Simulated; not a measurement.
Input file:

```
crystal:
  lattice:
    - [3.3575459216, 0.0, 0.0]
    - [0.0, 3.3575459216, 0.0]
    - [0.0, 0.0, 3.3575459216]
  atoms:
    - { symbol: Cd, position: [0.5, 0.5, 0.5] }
    - { symbol: Ag, position: [0.0, 0.0, 0.0] }
basis:
  ecutwfc: 420
kpoints:
  mp_grid: { grid: [14, 14, 14] }
hamiltonian:
  xc: pbe
scf:
  occupations: { method: gaussian, width: 0.15 }
output:
  forces: true
  stress: true
  eigenvalues: true
  write_density: true
  write_potential: true
  elf: true
  volumetric_format: npy
```

Run with:

```sh
dft run input.yaml --threads 1 --pin off --max-ram 2048MiB --backend cpu --events-out ev --progress --plain --runs-dir out
```

Below, planes, directions and counts refer to the conventional cell (a = 3.36 Å, b = 3.36 Å, c = 3.36 Å, α = 90.00°, β = 90.00°, γ = 90.00°).

Space group Pm-3m; computed without spin polarisation.

These are results of DFT PBE, scalar-relativistic, plane waves, PAW, not measurements.

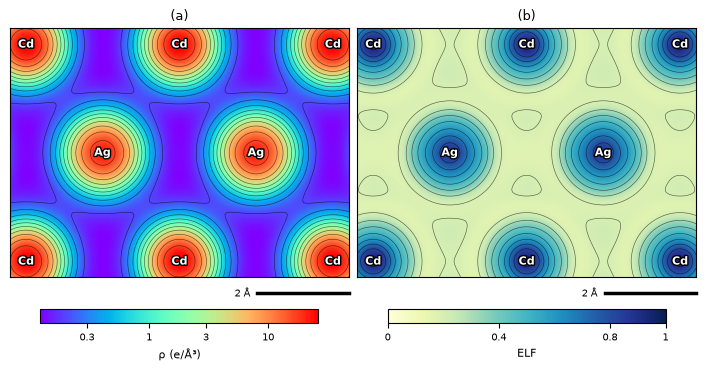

CdAg. (a) valence electron density; (b) ELF on the (101) plane of the conventional cell.

Question: Interpret the plot.

Answer:
- Atoms in the plane: Cd and Ag.
- Cd–Ag (2.91 Å): ρ is about 0.21 e/Å³ halfway; the ELF is about 0.20 at the midpoint: no localised pair shows between them.
- Between the atoms the lowest density in this plane is 0.12 e/Å³.
- The features right at Cd and Ag lie inside the PAW spheres, where the map follows smoothed inner orbitals and isn't to be read closely.

Question: Does the calculation make it a metal, or give it a gap?

Answer: It is gapless in this calculation (a metal or semimetal).

Timing: the PBE single point behind this (2 atoms in its input) took 9.3 s on one thread of Arm Neoverse N1, with a peak memory of 0.37 GiB. The host was shared, so the time is rough. The program was a development build.
